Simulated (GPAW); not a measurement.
# Electron bands of CsPbF₃

CsPbF₃ in the cubic space group Pm3̄m, with a = 4.775 Å. These bands were computed with LDA in GPAW (a plane-wave cutoff of 600 eV). Dots are the computed points. Zero is the top of the valence band.

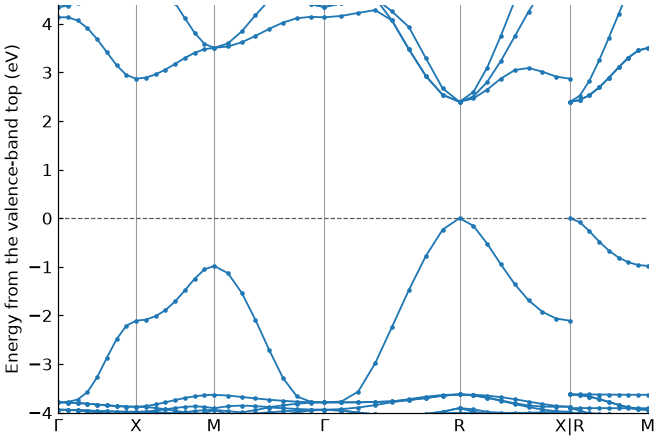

Both band edges lie at R on this path. The smallest gap on the path, 2.39 eV, is a vertical one to within 0.01 eV. LDA as a rule gives too small a gap, so the measured one is probably larger. The run leaves out spin–orbit coupling, which for Pb splits and shifts bands noticeably.

```
point  highest filled (eV)  lowest empty (eV)  difference (eV)
    Γ                −3.79               4.13             7.92
    X                −2.11               2.87             4.98
    M                −0.98               3.50             4.48
    R                 0.00               2.39             2.39
```

Measured cost of this study's runs, whether or not they are used above (GPAW, LDA, CsPbF3, 5 atoms, cutoff 600 eV), all on 4 MPI ranks of Arm Neoverse V1, shared host:

| run | k-mesh | wall time |
| --- | --- | --- |
| SCF | 6×6×6 | 13 s |
| bands | – | 36 s |

Each time is that of one step. Some steps read the files of earlier runs, which need not all be listed here.
